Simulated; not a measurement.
## Single-point calculation of Tc₃Os

System: Tc₃Os (8 atoms in the cell).
Method: DFT r2SCAN, scalar-relativistic, plane waves, PAW, no spin polarisation.

The structure derives from a Materials Project entry. Figures and captions count atoms from 1; the log counts them from 0 in places.

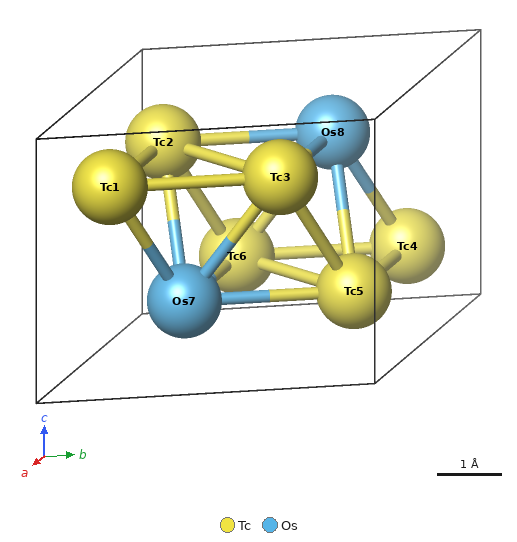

Fig. 1: The structure as given in the input (ball-and-stick view of the cell of the calculation, seen slightly off an axis; atoms are numbered from 1 in the order of the input). An atom can appear more than once, as a periodic image. Near neighbours in the periodic cell (some may lie outside the picture): Tc has 4 Os at 2.70 to 2.74 Å and 8 Tc at 2.69 to 2.76 Å; Os has 12 Tc at 2.70 to 2.74 Å.

Results in brief:

```json
{"quantity": "outcome", "value": "converged"}
{"quantity": "space group (tolerance 0.01 Å)", "value": "P6₃/mmc (194)"}
{"quantity": "electrons treated", "value": "122"}
{"quantity": "free energy", "value": "−55253.4019 eV"}
{"quantity": "Fermi energy", "value": "23.133 eV"}
{"quantity": "gap on the k-point mesh", "value": "none (metallic)"}
{"quantity": "largest force (length of the vector)", "value": "0.161 eV/Å"}
{"quantity": "hardware", "value": "2 threads of Arm Neoverse N1, 98 GiB of memory available, shared host"}
{"quantity": "wall time", "value": "99 s (CPU time 3.3 min)"}
{"quantity": "peak memory", "value": "1.1 GiB"}
```

Remarks:

Spin–orbit coupling is left out, which matters for Os.

Input file:
```yaml
crystal:
  lattice:
    - [5.4876956423, 0.0, 0.0]
    - [-2.7438478211, 4.7524838345, 0.0]
    - [0.0, 0.0, 4.35114367]
  atoms:
    - { symbol: Tc, position: [0.8343334, 0.1656666, 0.75] }
    - { symbol: Tc, position: [0.3313332, 0.1656666, 0.75] }
    - { symbol: Tc, position: [0.8343334, 0.6686668, 0.75] }
    - { symbol: Tc, position: [0.1656666, 0.8343334, 0.25] }
    - { symbol: Tc, position: [0.6686668, 0.8343334, 0.25] }
    - { symbol: Tc, position: [0.1656666, 0.3313332, 0.25] }
    - { symbol: Os, position: [0.66666667, 0.33333333, 0.25] }
    - { symbol: Os, position: [0.33333333, 0.66666667, 0.75] }
basis:
  ecutwfc: 600
  fft_grid_basis: typed
kpoints:
  mp_grid: { grid: [9, 9, 8] }
hamiltonian:
  xc: r2scan
  pseudopotentials: { kind: paw }
scf:
  occupations: { method: gaussian, width: 0.05 }
  n_extra_bands: 8
output:
  forces: true
  stress: false
  eigenvalues: true
  bader: false
  write_density: false
  volumetric_format: npy
  band_densities:
    - { e_range: [-0.25, 0.25] }
    - { e_range: [-1.2, 0.0] }
    - { e_range: [0.0, 1.2] }
    - { e_range: [-8.68, -5.77] }
    - { e_range: [-5.77, -2.89] }
  dos:
    e_range: [-30, 8]
    de: 0.02
    method: { smearing: { sigma: 0.03, scheme: gaussian } }
    projected: { site_lists: { Os: [Os], Tc: [Tc] } }
checkpoint:
  read: start.run
  write: ck
  compress: false
  write_wavefunctions: false
  write_every: 100000
```

Command:
```bash
dft run input.yaml --threads 2 --pin off --max-ram 4096MiB --backend cpu --events-out ev --progress --plain --runs-dir out
```

What the program printed:
```
scf.n_extra_bands = 8 over 61 filled bands (N_el = 122.0): the run solves 69 bands
Engine: dft, aarch64-unknown-linux-gnu
Pseudopotentials: kind: paw
Pseudopotential: Tc, paw, valence charge 15, recommended cutoff 500 eV (normal), Tc.paw
Pseudopotential: Os, paw, valence charge 16, recommended cutoff 500 eV (meta_gga), Os.paw
Functional definition: r2SCAN
  parameter k0 = 0.174
  parameter k1 = 0.065
  parameter a1 = 4.9479
  exchange = r2scan_x(k0 = k0, k1 = k1, a1 = a1)
  correlation = r2scan_c
Crystal: 8 atoms, lattice volume = 113.479 Å³
Basis set: ecut = 600 eV, 3761 PW (Γ), exchange–correlation on 180×180×144 points (64 copies of the dense FFT grid, shifted against one another)
Bands: 69, of which v1, the nominal top of the filled ones, is band 61 counted from 1 (60 counted from 0)
Symmetry: 24 space group operations
Space group: P63/mmc (ITA 194), of the structure as read, at distance tolerance 4.8e-5 Å
k-points: 60 of 648
Non-local potential: Tc, projectors of the file, l = 0: 3, l = 1: 3, l = 2: 2, l = 3: 2
Non-local potential: Os, projectors of the file, l = 0: 3, l = 1: 2, l = 2: 2, l = 3: 1
PAW form: soft (Blöchl's): semilocal exchange-correlation on the pseudo side does not see the compensation charge
PAW frozen core: Tc, regenerated for the run's functional (the file was generated under x = pbe(κ = 0.804, μ = 0.2195149727645171), c = pbe(β = 0.06672455060314922))
PAW frozen core: Os, regenerated for the run's functional (the file was generated under x = pbe(κ = 0.804, μ = 0.2195149727645171), c = pbe(β = 0.06672455060314922))
PAW one-centre angular grid: Tc, 590 points (default); XC on 160 Gauss nodes
PAW one-centre angular grid: Os, 590 points (default); XC on 160 Gauss nodes
Initial density: read from a saved state, or passed on in memory by an earlier SCF of this step, an earlier step, the calling program or the single point that the run made first
Stability of the state it starts from, as read at its close in the unpolarized treatment: not read negative (Ritz values of 1 − χ₀K, real part plus size of imaginary part, from 0.91 to 1.1, by its mixing steps under the symmetry group of the SCF that read it)
Initial wavefunctions: pseudopotential atomic-orbital guess
Functional: x = r2scan, c = r2scan; τ floored in thin density (d = 2e-4 eV/Å³)
iter 1 solved again at ethr=3.46e-8 eV; its pass at ethr=3.10e-3 eV (dr2=4.22e-5 eV) is discarded
SCF iter   1: F=—  HF=-55253.401943 eV  |F-HF|=—  |Δ(HF+E_count)|=         —  Δρ=3.46e-6  dr2=1.22e-8  dr2_τ=2.89e-9  ethr=3.46e-8  ⟨swp⟩=3.8  Hψ=24835  notcnv=0
preconditioner: auto → Kerker (q_TF=auto, 2.761 Å⁻¹)  [metal: Δε(μ)=0.001 eV  Ē_g=4.526 eV  σ=0.050 eV  W_gap=0.01  n_scr=44 (ndim 8)  ℏωp=26.5 eV  f_vac=0.000  D(μ)=8.24/eV (n_scr^D=82)]
SCF iter   2: F=-55253.401943 eV  HF=-55253.401943 eV  |F-HF|=0.00e0  |Δ(HF+E_count)|=   4.21e-8  Δρ=1.89e-6  dr2=3.59e-9  dr2_τ=8.73e-10  ethr=9.96e-12  ⟨swp⟩=6.8  Hψ=16817  notcnv=0
SCF 1 converged in 2 iterations: F = -55253.401943 eV  dr2 = 3.59e-9
  greatest PAW one-centre occupation: 1.000 electrons in one spin orbital (limit 2), on the Os atom at site 7 (counted from 0), in its partial waves of l = 0
NSCF: frozen V_eff on 59 k-points
SCF converged after 2 iterations
Free energy (F): -55253.401943 eV
Harris-Foulkes:  -55253.401943 eV  (|F-HF|=0.00e0)
Internal energy: -55253.391642 eV  (E = F + TS)
E sigma→0 (E₀):  -55253.396792 eV
Entropy (-TS):   -0.010301 eV (-1.288 meV/atom)
Fermi energy:    23.132948 eV
--- Per-component energies (eV) ---
  E_band       = -539.364739
  E_kinetic    = 4864.554505
  E_local      = -8640.230511  (includes V_loc(G=0)·N_el)
  E_nonlocal   = 1705.541257
  E_hartree    = 2562.930016
  E_xc         = -1912.854532
  E_vxc        = -2621.452273  (∫ρ·V_xc dr)
  E_paw        = -37844.431795  (= ΣΔE_a)
  E_vpaw       = -1145.226761  (= ΣTr[D̂ρ^β])
  E_aug_tail   = -0.000237  (compensation charges beyond the density's cutoff)
  E_vtau       = 171.586792  (kinetic-family band-sum trace: ∫τ·v_τ [+ j·A + Jᵃ·Aᵃ] dr)
  E_ewald      = -15986.669071
  E_core_change = -2.231276  (= ΣΔE_core)
  E_smearing   = -0.010301  (= −TS)
  E_closure    = -0.000000  (closes the sum)
  Σ components = -55253.401943   (vs F -55253.401943, Δ=0.00e0)
--- Forces (eV/Å), atoms counted from 1 ---
  atom   1  Tc    -0.13945303     0.08051325     0.00000000
  atom   2  Tc     0.13945303     0.08051325     0.00000000
  atom   3  Tc    -0.00000000    -0.16102649     0.00000000
  atom   4  Tc     0.13945303    -0.08051325     0.00000000
  atom   5  Tc    -0.13945303    -0.08051325     0.00000000
  atom   6  Tc     0.00000000     0.16102649     0.00000000
  atom   7  Os    -0.00000000     0.00000000     0.00000000
  atom   8  Os     0.00000000     0.00000000     0.00000000
  max |Σ_I F_I| component: 1.41e-16 eV/Å
--- Band table (eV; the first three rows and the last of 60) ---
  k-point 0: bands = ["-64.8053", "-64.8046", "-45.7892", "-45.6265", "-45.6265", "-45.5942", "-45.5311", "-45.5311", "-23.6663", "-23.6453", "-23.6405", "-23.6405", "-23.6193", "-23.6193", "-17.5835", "-17.4941", "-17.3249", "-17.1750", "-17.1750", "-17.1581", "-17.1581", "-17.1259", "-17.1259", "-16.8952", "-16.6621", "-16.6621", "-16.5504", "-16.5504", "-16.5267", "-16.5200", "-16.5200", "-16.4790", "14.4774", "16.7201", "17.0459", "17.0459", "17.1110", "17.5303", "17.7230", "17.7230", "17.9069", "17.9069", "17.9546", "20.5771", "20.5771", "20.9297", "21.2046", "21.2046", "21.3208", "21.6977", "21.7174", "21.7174", "21.7217", "21.7217", "21.7413", "22.0028", "22.0028", "22.2175", "22.4788", "22.4788", "22.6550", "22.6550", "24.5808", "25.6578", "25.6578", "25.9737", "25.9737", "26.0408", "26.4789"]
  k-point 1: bands = ["-64.8053", "-64.8046", "-45.7819", "-45.6229", "-45.6229", "-45.6018", "-45.5347", "-45.5347", "-23.6644", "-23.6455", "-23.6405", "-23.6405", "-23.6208", "-23.6208", "-17.5755", "-17.5090", "-17.2833", "-17.2775", "-17.2775", "-17.1582", "-17.1582", "-17.0300", "-17.0300", "-16.8815", "-16.6531", "-16.6531", "-16.5518", "-16.5518", "-16.5411", "-16.5181", "-16.5161", "-16.5161", "14.6609", "16.6615", "17.1281", "17.1281", "17.2001", "17.2129", "17.2210", "17.2210", "18.5524", "18.5524", "18.5716", "20.2952", "20.2952", "20.2965", "20.8749", "20.8749", "21.0775", "21.1067", "21.1067", "21.3166", "21.8856", "21.8856", "22.1411", "22.4215", "22.4215", "22.9271", "22.9271", "23.0983", "23.0983", "23.1508", "24.0184", "25.6758", "25.6758", "25.8768", "25.8768", "25.9716", "26.2841"]
  k-point 2: bands = ["-64.8052", "-64.8047", "-45.7613", "-45.6234", "-45.6125", "-45.6125", "-45.5450", "-45.5450", "-23.6597", "-23.6463", "-23.6402", "-23.6402", "-23.6250", "-23.6250", "-17.5559", "-17.5247", "-17.3500", "-17.3500", "-17.2320", "-17.2320", "-17.1909", "-16.8867", "-16.8867", "-16.8425", "-16.6404", "-16.6404", "-16.6252", "-16.5820", "-16.5547", "-16.5547", "-16.5117", "-16.5117", "15.1718", "16.4811", "16.8994", "16.8994", "17.1864", "17.3285", "17.3285", "17.4229", "19.1330", "19.1330", "19.1877", "19.2637", "19.2920", "19.2920", "20.9732", "20.9732", "21.0500", "21.2533", "21.2533", "21.5133", "21.6071", "21.6071", "22.1444", "22.4965", "22.4965", "22.7936", "23.5309", "23.5309", "24.4814", "24.4814", "24.6090", "25.1228", "25.1228", "25.2651", "25.6429", "25.6429", "26.1623"]
  k-point 59: bands = ["-64.8049", "-64.8049", "-45.6405", "-45.6405", "-45.6324", "-45.6324", "-45.5787", "-45.5787", "-23.6504", "-23.6504", "-23.6227", "-23.6227", "-23.6223", "-23.6223", "-17.3590", "-17.3590", "-17.3016", "-17.3016", "-17.2720", "-17.2720", "-16.9320", "-16.9320", "-16.8915", "-16.8915", "-16.7506", "-16.7506", "-16.7341", "-16.7341", "-16.5918", "-16.5918", "-16.5750", "-16.5750", "17.5648", "17.5648", "18.2536", "18.2536", "18.2649", "18.2649", "18.6492", "18.6492", "19.3413", "19.3413", "19.5775", "19.5775", "19.6990", "19.6990", "20.0334", "20.0334", "20.5035", "20.5035", "20.5483", "20.5483", "20.6034", "20.6034", "20.8994", "20.8994", "22.4873", "22.4873", "22.5377", "22.5377", "22.5701", "22.5701", "22.8754", "22.8754", "25.4230", "25.4230", "25.4724", "25.4724", "25.4933"]
--- Band densities, each state counted as filled ---
  window                                       electrons  max residual (eV)  cut levels
  e_range: [-0.25, 0.25]                        3.209877             2.6e-4           0
  e_range: [-1.2, 0]                           11.114198             4.1e-6           0
  e_range: [0, 1.2]                             6.839506             2.7e-4           0
  e_range: [-8.68, -5.77]                       5.151235             2.3e-6           0
  e_range: [-5.77, -2.89]                      24.753086             2.4e-6           0
```

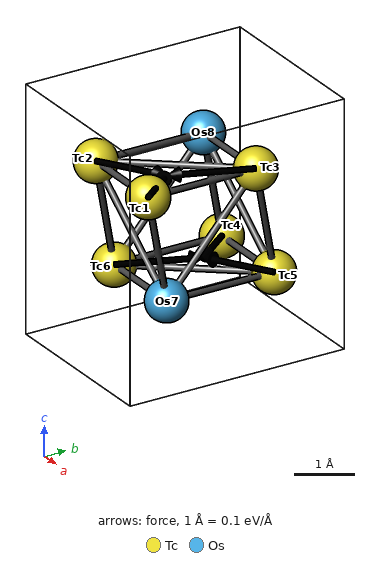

Fig. 2: Forces on the atoms as black arrows (ball-and-stick view of the cell of the calculation, seen slightly off an axis; atoms are numbered from 1 in the order of the input). The largest act on all 6 Tc atoms (0.16 eV/Å). The geometry is not a stationary point of this energy.

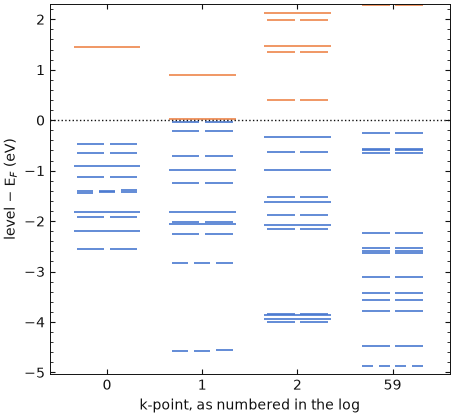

Fig. 3: Kohn–Sham levels near the Fermi level (dotted) at the few k-points that the log prints; levels within 0.02 eV of each other stand side by side. The system is metallic on the full mesh.
